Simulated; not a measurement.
# SnSeS: absorption of a single sheet

A sheet of SnSeS, a = 3.787 Å in the plane. Its cell was built from a single layer of SnSe₂, with the Se of the upper face replaced by S. The run used r²SCAN, from independent transitions between the bands, on a mesh of 15 × 15 × 1 k-points, with Gaussian lines of 0.25 eV full width. The curve is for a free sheet in a vacuum, with light falling on it at a right angle.

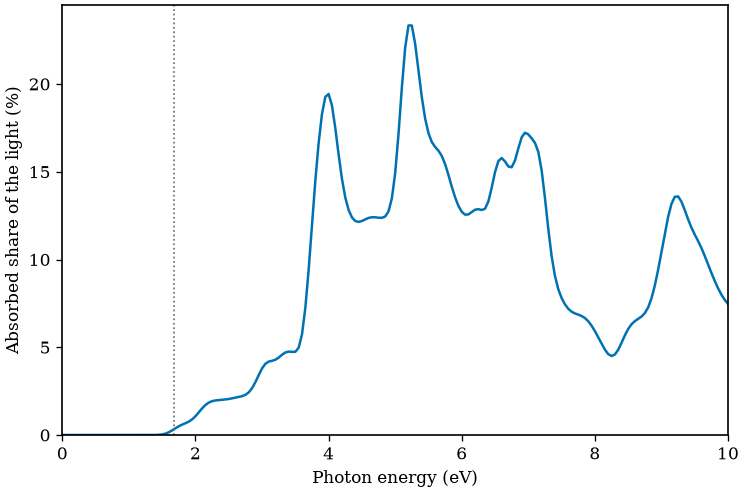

The dotted line marks the smallest vertical gap on the mesh, 1.68 eV. In the range drawn absorption is strongest at 5.2 eV, where the sheet takes up 23.3 % of the light. The first maximum lies at 4.0 eV with 19.5 %. At 3 eV it absorbs 3.8 %.

The attraction between electron and hole, which binds excitons especially strongly in sheets, is left out. Local fields are left out too. The smallest gap of all, 1.26 eV on the mesh, is indirect; the weak absorption that sets in there needs phonons and is missing here. r²SCAN as a rule gives too small a gap, which the missing attraction, strong in sheets, offsets in part. Spin–orbit coupling, sizeable for Sn, isn't included. Whether the sheet is stable in this form isn't tested.

Unless a measurement is named, the values are calculated.

Cost of the run (SCF and optical response, r2SCAN, SnSeS, 3 atoms, k-mesh 8×8×1, cutoff 500 eV, dense mesh 15×15×1): 40 s of wall time on 4 threads of AMD EPYC 9R45 (Zen 5), shared host.
